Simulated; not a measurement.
# Bands of ZrSi₂ along high-symmetry lines

ZrSi₂, orthorhombic, space group Cmcm (No. 63); a = 3.706 Å, b = 14.735 Å and c = 3.672 Å. The plot shows bands taken from a PBE calculation with spin–orbit coupling by the program (a plane-wave cutoff of 420 eV and 10 × 10 × 10 k-points). Dots are the computed points. Zero is the Fermi level.

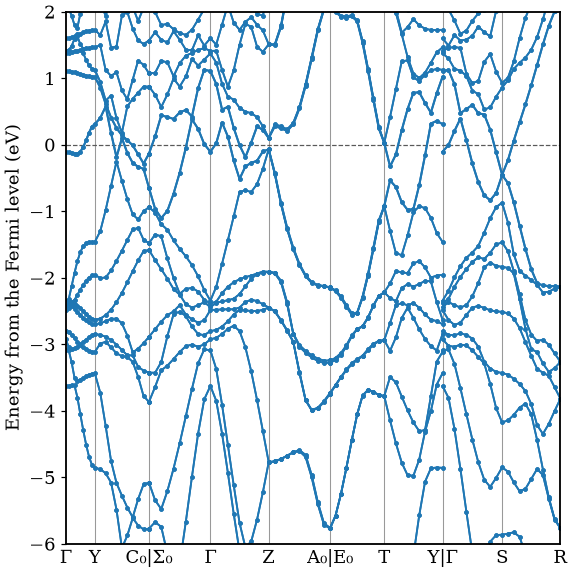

Two bands cross the Fermi level on these lines, each for both spins, so there is no gap. The lowest of them runs from −2.54 eV between E₀ and T (about 40 % of the way from E₀) to 0.57 eV between Y and C₀ (about 20 % of the way from Y). Another, higher up, runs from −0.46 eV at S to 2.16 eV at R.

Run time: 6.6 min on 4 threads of Arm Neoverse V2, shared host (SCF, bands and DOS, PBE, spin-orbit, ZrSi2, 6 atoms, k-mesh 10×10×10, cutoff 420 eV, dense mesh 16×16×16).
